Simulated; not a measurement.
# Bands by layer and vacuum level of the (110) face of bcc Mo (6-atom slab)

Aim: the bands that angle-resolved photoemission would see on the (110) face of bcc Mo (6-atom slab), and the vacuum level.

Calculated with an electronic-structure code; DFT, PBEsol, plane-wave PAW, scalar-relativistic; PAW set soft_1.

## (1) The starting structure

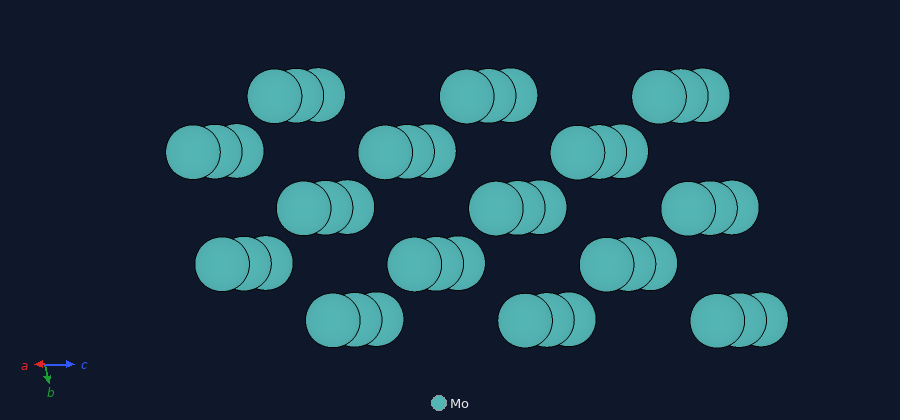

The starting structure, seen from the side, with the c axis across the page (molybdenum teal). 2×2×1 cells are drawn. Some periodic images of atoms are drawn too.

The cell holds 6 atoms: 6 Mo. Cell: a = 2.725 Å, b = 4.450 Å, c = 24.126 Å, α = 90.0°, β = 90.0°, γ = 144.7°. It derives from Mo. How the cell was made: stoichiometric; both faces alike. Regions: L1, 1 atom (1 Mo); L2, 1 atom (1 Mo); L3, 1 atom (1 Mo); mid, 1 atom (1 Mo); rest, 2 atoms (2 Mo). Vacuum lies along c.

## (2) Relaxing the atoms

The cut or typed positions aren't at rest, and spectra shift with geometry, so the relaxation comes first. 2 atoms are held to stand for the bulk.

input.yaml

```yaml
crystal:
  lattice:
    - [2.7252347214, 0.0, 0.0]
    - [-3.6336462952, 2.5693759358, 0.0]
    - [0.0, 0.0, 24.1257241612]
  atoms:
    - { symbol: Mo, position: [1.0, 1.0, 0.730578035] }
    - { symbol: Mo, position: [1.0, 0.5, 0.638346821] }
    - { symbol: Mo, position: [1.0, 1.0, 0.546115607] }
    - { symbol: Mo, position: [1.0, 0.5, 0.453884393] }
    - { symbol: Mo, position: [1.0, 1.0, 0.361653179] }
    - { symbol: Mo, position: [1.0, 0.5, 0.269421965] }
kpoints:
  mp_grid: { grid: [18, 18, 1] }
scf:
  occupations: { method: fermi_dirac, width: 0.05 }
  n_extra_bands: 8
hamiltonian:
  xc: pbesol
  pseudopotentials: { kind: paw, paw: { folder: soft_1 }, xc_functional: pbe }
output:
  forces: true
  write_potential: true
  volumetric_format: []
relax:
  f_tol: 0.03
  max_steps: 45
  constraints: [{ sites: [2, 3] }]
```

Launch:

```
$ dft run input.yaml --threads 4 --pin off --max-ram 22528MiB --backend cpu --events-out ev --progress --plain --runs-dir out
```

Numbers of over 12 decimals in the logs are rounded to 6 here.

Log:

```text
scf.n_extra_bands = 8 over 42 filled bands (N_el = 84.0): the run solves 50 bands
Engine: dft, aarch64-unknown-linux-gnu
Pseudopotentials: kind: paw
Pseudopotential: Mo, paw, valence charge 14, recommended cutoff 420 eV (normal), soft_1/Mo.paw
Functional definition: PBEsol
  exchange = pbesol_x
  correlation = pbesol_c
Crystal: 6 atoms, lattice volume = 168.932 Å³
Basis set: ecut = 420 eV, 3363 PW (Γ), exchange–correlation on 40×60×324 points (8 copies of the dense FFT grid, shifted against one another)
Bands: 50, of which v1, the nominal top of the filled ones, is band 42 counted from 1 (41 counted from 0)
Symmetry: 8 space group operations
Space group: Cmme (ITA 67), of the structure as read, at distance tolerance 5.5e-5 Å
k-points: 91 of 324
Non-local potential: Mo, projectors of the file, l = 0: 3, l = 1: 2, l = 2: 2, l = 3: 1
PAW form: soft (Blöchl's): semilocal exchange-correlation on the pseudo side does not see the compensation charge
PAW frozen core: Mo, regenerated for the run's functional, and the local potential with it (the file was generated under x = pbe(κ = 0.804, μ = 0.219515), c = pbe(β = 0.066725))
PAW one-centre angular grid: Mo, 590 points (default); XC on 64 Gauss nodes
Initial density: superposition of atomic densities (neutral atoms: chi_scale 0, normalization atom)
Initial wavefunctions: pseudopotential atomic-orbital guess
Functional: x = pbesol(κ = 0.804, μ = 0.123457), c = pbesol(β = 0.046)
SCF iter   1: F=—  HF=-29387.269023 eV  |F-HF|=—  |Δ(HF+E_count)|=         —  Δρ=8.22e-2  dr2=3.57e1  ethr=3.10e-3  ⟨swp⟩=9.1  Hψ=21628  notcnv=0
preconditioner: auto → LDOS  [metal: Δε(μ)=0.023 eV  Ē_g=4.504 eV  σ=0.050 eV  W_gap=0.11  n_scr=18 (ndim 8)  ℏωp=17.1 eV  f_vac=0.383  D(μ)=3.96/eV (n_scr^D=14)  β→1.0]
SCF iter   2: F=—  HF=-29384.727669 eV  |F-HF|=—  |Δ(HF+E_count)|=    2.54e0  Δρ=5.84e-2  dr2=1.97e1  ethr=3.10e-3  ⟨swp⟩=4.2  Hψ=12566  notcnv=0  defer=36
SCF iter   3: F=—  HF=-29382.229572 eV  |F-HF|=—  |Δ(HF+E_count)|=    2.50e0  Δρ=8.72e-3  dr2=3.46e-1  ethr=3.10e-3  ⟨swp⟩=3.4  Hψ=10596  notcnv=0  defer=29
SCF iter   4: F=—  HF=-29382.168899 eV  |F-HF|=—  |Δ(HF+E_count)|=   6.07e-2  Δρ=2.67e-3  dr2=2.45e-2  ethr=4.12e-4  ⟨swp⟩=3.4  Hψ=9673  notcnv=0  defer=30
SCF iter   5: F=—  HF=-29382.163870 eV  |F-HF|=—  |Δ(HF+E_count)|=   5.03e-3  Δρ=8.67e-4  dr2=3.06e-3  ethr=2.92e-5  ⟨swp⟩=2.7  Hψ=8450  notcnv=0  defer=30
SCF iter   6: F=—  HF=-29382.164055 eV  |F-HF|=—  |Δ(HF+E_count)|=   1.84e-4  Δρ=3.09e-4  dr2=3.46e-4  ethr=3.64e-6  ⟨swp⟩=2.8  Hψ=7791  notcnv=0  defer=30
SCF iter   7: F=—  HF=-29382.164075 eV  |F-HF|=—  |Δ(HF+E_count)|=   2.05e-5  Δρ=1.06e-4  dr2=1.08e-4  ethr=4.12e-7  ⟨swp⟩=2.5  Hψ=6923  notcnv=0  defer=30
SCF iter   8: F=-29382.164065 eV  HF=-29382.164076 eV  |F-HF|=1.12e-5  |Δ(HF+E_count)|=   1.17e-6  Δρ=5.00e-5  dr2=1.75e-5  ethr=2.68e-8  ⟨swp⟩=12.2  Hψ=43886  notcnv=0
SCF 1 converged in 8 iterations: F = -29382.164065 eV  dr2 = 1.75e-5
  greatest PAW one-centre occupation: 0.999 electrons in one spin orbital (limit 2), on the Mo atom at site 3 (counted from 0), in its partial waves of l = 0
relax step   1: F+E_penalty+E_count = -29382.16406515 eV  Δ(F+E_penalty+E_count) = +0.000e0 eV  max|allowed force component| = 8.810e-1 eV/Å  Δτ_max = 0.0000 Å  (8 SCF iters, dr2 threshold 2.25e-5 eV, accepted)
Initial density: handed on by an earlier stage of this run
Initial wavefunctions: those handed on with the density
iter 1 solved again at ethr=1.94e-3 eV; its pass at ethr=3.10e-3 eV (dr2=1.63e0 eV) is discarded
SCF iter   1: F=—  HF=-29382.355566 eV  |F-HF|=—  |Δ(HF+E_count)|=         —  Δρ=1.77e-2  dr2=1.61e0  ethr=1.94e-3  ⟨swp⟩=1.2  Hψ=17094  notcnv=0  defer=5
preconditioner: auto → LDOS  [metal: Δε(μ)=0.017 eV  Ē_g=4.143 eV  σ=0.050 eV  W_gap=0.09  n_scr=18 (ndim 8)  ℏωp=17.1 eV  f_vac=0.404  D(μ)=4.67/eV (n_scr^D=16)  β→1.0]
SCF iter   2: F=—  HF=-29382.283664 eV  |F-HF|=—  |Δ(HF+E_count)|=   7.19e-2  Δρ=8.27e-3  dr2=3.95e-1  ethr=1.92e-3  ⟨swp⟩=2.9  Hψ=7996  notcnv=0  defer=6
SCF iter   3: F=—  HF=-29382.239029 eV  |F-HF|=—  |Δ(HF+E_count)|=   4.46e-2  Δρ=3.07e-3  dr2=4.97e-2  ethr=4.70e-4  ⟨swp⟩=3.5  Hψ=10190  notcnv=0  defer=41
SCF iter   4: F=—  HF=-29382.228245 eV  |F-HF|=—  |Δ(HF+E_count)|=   1.08e-2  Δρ=7.48e-4  dr2=2.45e-3  ethr=5.92e-5  ⟨swp⟩=2.7  Hψ=7933  notcnv=0  defer=49
SCF iter   5: F=—  HF=-29382.228448 eV  |F-HF|=—  |Δ(HF+E_count)|=   2.03e-4  Δρ=2.40e-4  dr2=1.57e-4  ethr=2.91e-6  ⟨swp⟩=2.9  Hψ=7809  notcnv=0  defer=49
SCF iter   6: F=-29382.228482 eV  HF=-29382.228495 eV  |F-HF|=1.30e-5  |Δ(HF+E_count)|=   4.67e-5  Δρ=8.49e-5  dr2=2.58e-5  ethr=5.77e-8  ⟨swp⟩=12.7  Hψ=47751  notcnv=0
SCF 2 converged in 6 iterations: F = -29382.228482 eV  dr2 = 2.58e-5
  greatest PAW one-centre occupation: 0.999 electrons in one spin orbital (limit 2), on the Mo atom at site 4 (counted from 0), in its partial waves of l = 0
relax step   2: F+E_penalty+E_count = -29382.22848206 eV  Δ(F+E_penalty+E_count) = -6.442e-2 eV  max|allowed force component| = 8.564e-1 eV/Å  Δτ_max = 0.1949 Å  (6 SCF iters, dr2 threshold 4.85e-5 eV, accepted)
SCF iter   1: F=—  HF=-29382.301405 eV  |F-HF|=—  |Δ(HF+E_count)|=         —  Δρ=5.45e-3  dr2=1.85e-1  ethr=1.37e-3  ⟨swp⟩=3.5  Hψ=8620  notcnv=0  defer=47
preconditioner: auto → LDOS  [metal: Δε(μ)=0.013 eV  Ē_g=4.092 eV  σ=0.050 eV  W_gap=0.07  n_scr=18 (ndim 8)  ℏωp=17.1 eV  f_vac=0.401  D(μ)=4.11/eV (n_scr^D=16)  β→1.0]
SCF iter   2: F=—  HF=-29382.295255 eV  |F-HF|=—  |Δ(HF+E_count)|=   6.15e-3  Δρ=2.67e-3  dr2=4.15e-2  ethr=2.21e-4  ⟨swp⟩=3.0  Hψ=7925  notcnv=0  defer=46
SCF iter   3: F=—  HF=-29382.290491 eV  |F-HF|=—  |Δ(HF+E_count)|=   4.76e-3  Δρ=1.22e-3  dr2=8.34e-3  ethr=4.94e-5  ⟨swp⟩=3.3  Hψ=9124  notcnv=0  defer=46
SCF iter   4: F=—  HF=-29382.288564 eV  |F-HF|=—  |Δ(HF+E_count)|=   1.93e-3  Δρ=2.47e-4  dr2=2.69e-4  ethr=9.93e-6  ⟨swp⟩=2.9  Hψ=7702  notcnv=0  defer=46
SCF iter   5: F=-29382.288551 eV  HF=-29382.288557 eV  |F-HF|=5.36e-6  |Δ(HF+E_count)|=   6.81e-6  Δρ=6.88e-5  dr2=1.46e-5  ethr=5.46e-8  ⟨swp⟩=13.0  Hψ=47230  notcnv=0
SCF 3 converged in 5 iterations: F = -29382.288551 eV  dr2 = 1.46e-5
relax step   3: F+E_penalty+E_count = -29382.28855138 eV  Δ(F+E_penalty+E_count) = -6.007e-2 eV  max|allowed force component| = 9.880e-2 eV/Å  Δτ_max = 0.0439 Å  (5 SCF iters, dr2 threshold 4.58e-5 eV, accepted)
SCF iter   1: F=—  HF=-29382.298197 eV  |F-HF|=—  |Δ(HF+E_count)|=         —  Δρ=5.43e-3  dr2=2.69e-1  ethr=2.06e-3  ⟨swp⟩=3.2  Hψ=7728  notcnv=0  defer=43
preconditioner: auto → LDOS  [metal: Δε(μ)=0.013 eV  Ē_g=4.058 eV  σ=0.050 eV  W_gap=0.07  n_scr=18 (ndim 8)  ℏωp=17.1 eV  f_vac=0.401  D(μ)=4.38/eV (n_scr^D=16)  β→1.0]
SCF iter   2: F=—  HF=-29382.291021 eV  |F-HF|=—  |Δ(HF+E_count)|=   7.18e-3  Δρ=2.26e-3  dr2=2.69e-2  ethr=3.20e-4  ⟨swp⟩=2.3  Hψ=5917  notcnv=0  defer=46
SCF iter   3: F=—  HF=-29382.288329 eV  |F-HF|=—  |Δ(HF+E_count)|=   2.69e-3  Δρ=8.67e-4  dr2=3.90e-3  ethr=3.20e-5  ⟨swp⟩=2.6  Hψ=7048  notcnv=0  defer=46
SCF iter   4: F=—  HF=-29382.287932 eV  |F-HF|=—  |Δ(HF+E_count)|=   3.97e-4  Δρ=1.00e-4  dr2=3.80e-5  ethr=4.64e-6  ⟨swp⟩=2.4  Hψ=6368  notcnv=0  defer=46
SCF iter   5: F=—  HF=-29382.288131 eV  |F-HF|=—  |Δ(HF+E_count)|=   1.98e-4  Δρ=5.27e-5  dr2=1.71e-5  ethr=4.52e-8  ⟨swp⟩=3.0  Hψ=9348  notcnv=0  defer=46
SCF iter   6: F=—  HF=-29382.288130 eV  |F-HF|=—  |Δ(HF+E_count)|=   5.84e-7  Δρ=3.90e-5  dr2=8.44e-6  ethr=2.04e-8  ⟨swp⟩=1.9  Hψ=5027  notcnv=0  defer=46
SCF iter   7: F=—  HF=-29382.288130 eV  |F-HF|=—  |Δ(HF+E_count)|=   4.11e-7  Δρ=2.04e-5  dr2=2.28e-6  ethr=1.01e-8  ⟨swp⟩=1.6  Hψ=4995  notcnv=0  defer=46
SCF iter   8: F=-29382.288129 eV  HF=-29382.288129 eV  |F-HF|=2.18e-10  |Δ(HF+E_count)|=   1.46e-7  Δρ=2.03e-6  dr2=1.05e-8  ethr=1.19e-10  ⟨swp⟩=10.6  Hψ=39552  notcnv=0
SCF 4 converged in 8 iterations: F = -29382.288129 eV  dr2 = 1.05e-8
relax step   4: F+E_penalty+E_count = -29382.28812939 eV  Δ(F+E_penalty+E_count) = +4.220e-4 eV  max|allowed force component| = 1.299e-1 eV/Å  Δτ_max = 0.0401 Å  (8 SCF iters, rejected (line search))
SCF iter   1: F=—  HF=-29382.293805 eV  |F-HF|=—  |Δ(HF+E_count)|=         —  Δρ=3.14e-3  dr2=9.67e-2  ethr=1.03e-3  ⟨swp⟩=2.1  Hψ=6820  notcnv=0  defer=46
preconditioner: auto → LDOS  [metal: Δε(μ)=0.003 eV  Ē_g=4.076 eV  σ=0.050 eV  W_gap=0.01  n_scr=18 (ndim 8)  ℏωp=17.1 eV  f_vac=0.401  D(μ)=4.29/eV (n_scr^D=16)  β→1.0]
SCF iter   2: F=—  HF=-29382.291408 eV  |F-HF|=—  |Δ(HF+E_count)|=   2.40e-3  Δρ=1.23e-3  dr2=7.79e-3  ethr=1.15e-4  ⟨swp⟩=2.0  Hψ=5675  notcnv=0  defer=44
SCF iter   3: F=—  HF=-29382.290638 eV  |F-HF|=—  |Δ(HF+E_count)|=   7.70e-4  Δρ=4.98e-4  dr2=1.33e-3  ethr=9.28e-6  ⟨swp⟩=2.9  Hψ=7917  notcnv=0  defer=44
SCF iter   4: F=—  HF=-29382.290483 eV  |F-HF|=—  |Δ(HF+E_count)|=   1.55e-4  Δρ=6.19e-5  dr2=1.09e-5  ethr=1.58e-6  ⟨swp⟩=2.4  Hψ=7000  notcnv=0  defer=44
SCF iter   5: F=—  HF=-29382.290718 eV  |F-HF|=—  |Δ(HF+E_count)|=   2.35e-4  Δρ=2.54e-5  dr2=1.97e-6  ethr=1.30e-8  ⟨swp⟩=2.8  Hψ=9305  notcnv=0  defer=44
SCF iter   6: F=—  HF=-29382.290718 eV  |F-HF|=—  |Δ(HF+E_count)|=   3.33e-7  Δρ=1.06e-5  dr2=4.78e-7  ethr=2.34e-9  ⟨swp⟩=2.2  Hψ=6582  notcnv=0  defer=44
SCF iter   7: F=-29382.290718 eV  HF=-29382.290718 eV  |F-HF|=5.03e-8  |Δ(HF+E_count)|=   1.03e-7  Δρ=3.55e-6  dr2=7.85e-8  ethr=1.19e-10  ⟨swp⟩=10.1  Hψ=37955  notcnv=0
SCF 5 converged in 7 iterations: F = -29382.290718 eV  dr2 = 7.85e-8
relax step   5: F+E_penalty+E_count = -29382.29071843 eV  Δ(F+E_penalty+E_count) = -2.167e-3 eV  max|allowed force component| = 9.218e-3 eV/Å  Δτ_max = 0.0200 Å  (7 SCF iters, accepted)
NSCF: frozen V_eff on 91 k-points
the band table was solved once a step of the walk had ended and its energy, with any forces and stress, was formed, with the checks that follow a solve (21058 applications of the Hamiltonian). They found nothing against the state; the energy, forces and stress were not computed again (output.eigenvalues in the input reference)
WARN: The output density's exchange-correlation potential varies sharply where the density is thin. Do not read a vacuum level from v_tot or v_xc, or from such a field of the output density. On a cell that repeats whose density bears no net charge and no dipole along the vacuum's axis use v_es (v_loc + v_h of the components); under efield.dipole_correction with no amplitude use v_es + v_field, which holds any externa [...]
SCF converged after 7 iterations
Free energy (F): -29382.290718 eV
Harris-Foulkes:  -29382.290718 eV  (|F-HF|=5.03e-8)
Internal energy: -29382.254738 eV  (E = F + TS)
E sigma→0 (E₀):  -29382.272728 eV
Entropy (-TS):   -0.035980 eV (-5.997 meV/atom)
Fermi energy:    9.645283 eV
--- Per-component energies (eV) ---
  E_band       = -1284.186827
  E_kinetic    = 2532.913157
  E_local      = -82855.078964  (includes V_loc(G=0)·N_el)
  E_nonlocal   = 902.585796
  E_hartree    = 40207.315245
  E_xc         = -1049.329897
  E_vxc        = -1312.700836  (∫ρ·V_xc dr)
  E_paw        = -18926.461326  (= ΣΔE_a)
  E_vpaw       = -966.602488  (= ΣTr[D̂ρ^β])
  E_aug_tail   = 0.000273  (compensation charges beyond the density's cutoff)
  E_ewald      = 29804.545177
  E_core_change = 1.255800  (= ΣΔE_core)
  E_smearing   = -0.035980  (= −TS)
  E_closure    = -0.000000  (closes the sum)
  Σ components = -29382.290718   (vs F -29382.290718, Δ=0.00e0)
--- Forces (eV/Å), atoms counted from 1 ---
  atom   1  Mo     0.00000000     0.00000000     0.00921798
  atom   2  Mo     0.00000000     0.00000000     0.00165256
  atom   3  Mo     0.00000000     0.00000000    -0.13708191
  atom   4  Mo     0.00000000     0.00000000     0.13708191
  atom   5  Mo     0.00000000     0.00000000    -0.00165256
  atom   6  Mo     0.00000000     0.00000000    -0.00921798
  max |Σ_I F_I| component: 1.73e-18 eV/Å
--- Band table (eV; the first three rows and the last of 91) ---
  k-point 0: bands = [... 38 lower, 8.3051, 8.3755, 8.4028, 8.8392, 9.1827, 10.0820, 10.4083, 10.7436, ... 4 higher]
  k-point 1: bands = [... 38 lower, 8.2384, 8.4133, 8.5770, 8.9110, 9.1038, 10.0956, 10.2858, 10.6288, ... 4 higher]
  k-point 2: bands = [... 38 lower, 8.1176, 8.5106, 8.6925, 8.8305, 9.4096, 9.6167, 10.0270, 10.4977, ... 4 higher]
  k-point 90: bands = [... 38 lower, 9.9768, 10.0503, 10.3717, 10.7139, 10.8708, 11.2540, 11.8924, 11.8990, ... 4 higher]
--- Relaxed structure (5 steps of the walk, 4 accepted, 0 SCFs on fresh bases) ---
  F+E_penalty+E_count = -29382.29071843 eV   max|allowed force component| = 9.218e-3 eV/Å
  atoms:
    - { symbol: Mo, position: [1.000000, 1.000000, 0.724518] }
    - { symbol: Mo, position: [1.0, 0.500000, 0.637778] }
    - { symbol: Mo, position: [1.000000, 1.000000, 0.546115607] }
    - { symbol: Mo, position: [1.0, 0.500000, 0.453884393] }
    - { symbol: Mo, position: [1.000000, 1.000000, 0.362222] }
    - { symbol: Mo, position: [1.0, 0.500000, 0.275482] }
```

Wall time 59 s (4 threads of Arm Neoverse V1, shared host); peak memory 0.87 GiB; 3.9 min of CPU time.

The steps of the relaxation:

```
step  energy less that of the first step (eV)  largest force component (eV/Å)
   1                                   0.0000                          0.8810
   2                                  -0.0644                          0.8564
   3                                  -0.1245                          0.0988
   4                                  -0.1241                          0.1299
   5                                  -0.1267                          0.0092
```

Relaxation step 4 was tried and not accepted.

Forces are held to the 8 operations that the run works with; a distortion that breaks them can't arise in this run.

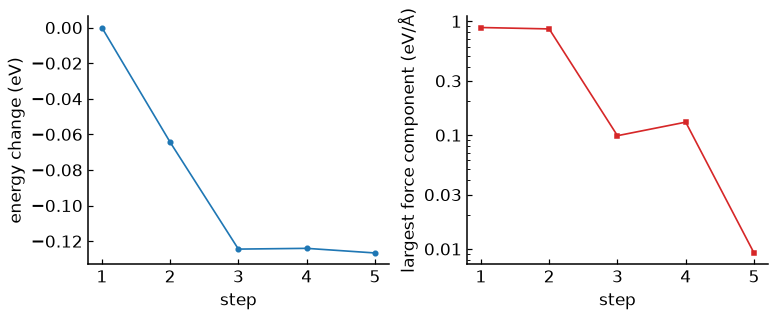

Energy and largest force along the relaxation.

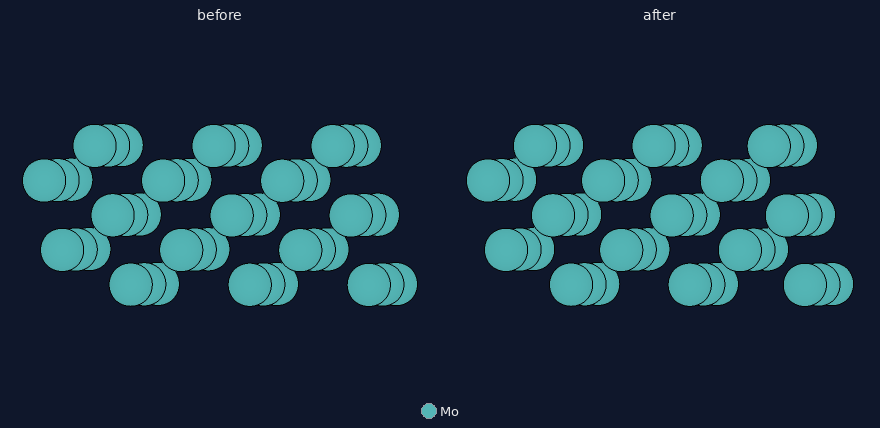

The structure before and after the relaxation, drawn at the same scale.

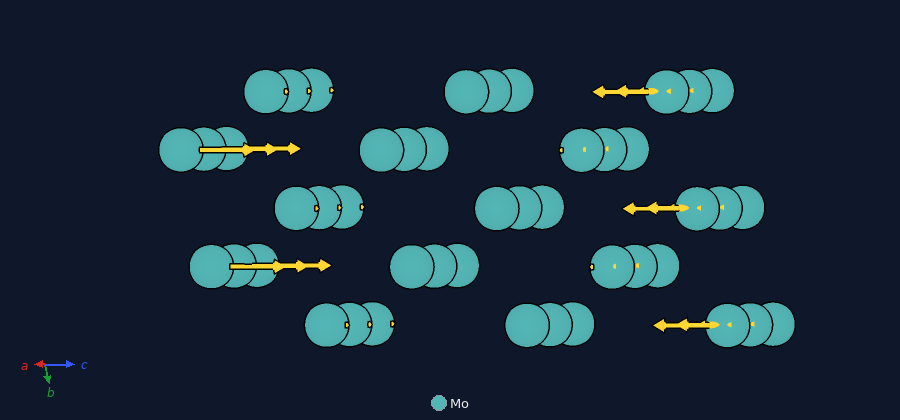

Displacements in the relaxation, exaggerated; the longest in the cell stands for 0.15 Å. 2×2×1 cells are drawn. Some periodic images of atoms are drawn too.

The atoms that moved most (Å):

```
atom     dx     dy      dz  length
 Mo1  0.000  0.000  -0.146   0.146
 Mo6  0.000  0.000   0.146   0.146
 Mo2  0.000  0.000  -0.014   0.014
 Mo5  0.000  0.000   0.014   0.014
```

Final coordinates:

```xyz
6
Lattice="2.7252 0.0000 0.0000 -3.6336 2.5694 0.0000 0.0000 0.0000 24.1257" Properties=species:S:1:pos:R:3
Mo   -0.9084    2.5694   17.4795
Mo    0.9084    1.2847   15.3869
Mo   -0.9084    2.5694   13.1754
Mo    0.9084    1.2847   10.9503
Mo   -0.9084    2.5694    8.7389
Mo    0.9084    1.2847    6.6462
```

This step gave:

| Quantity | Value |
| --- | --- |
| free energy | -29382.2907 eV |
| energy at zero smearing | -29382.2727 eV |
| smearing term TS | 0.03598 eV |
| Fermi energy | 9.645 eV |
| symmetry operations | 8 |
| work function, upper face | 4.636 eV |
| work function, lower face | 4.636 eV |

The relaxation ends 21 meV an atom lower, with a largest force component of 0.0092 eV/Å on the free atoms.

[end of part 1 of 2]

[Logs are printed without paths, hosts, clocks, repeated set-up lines and the standing remarks that a program may print on its own settings, such as how far it seeks lower states.]

[Hosts, paths, dates, database ids (printed as entryN), source tags and the programs' standing remarks are cut or masked in the printed files.]

[Maps of the electrostatic potential energy from the program leave out the sawtooth potential of an applied field or a dipole correction, so their vacuum need not be flat; work functions include it.]
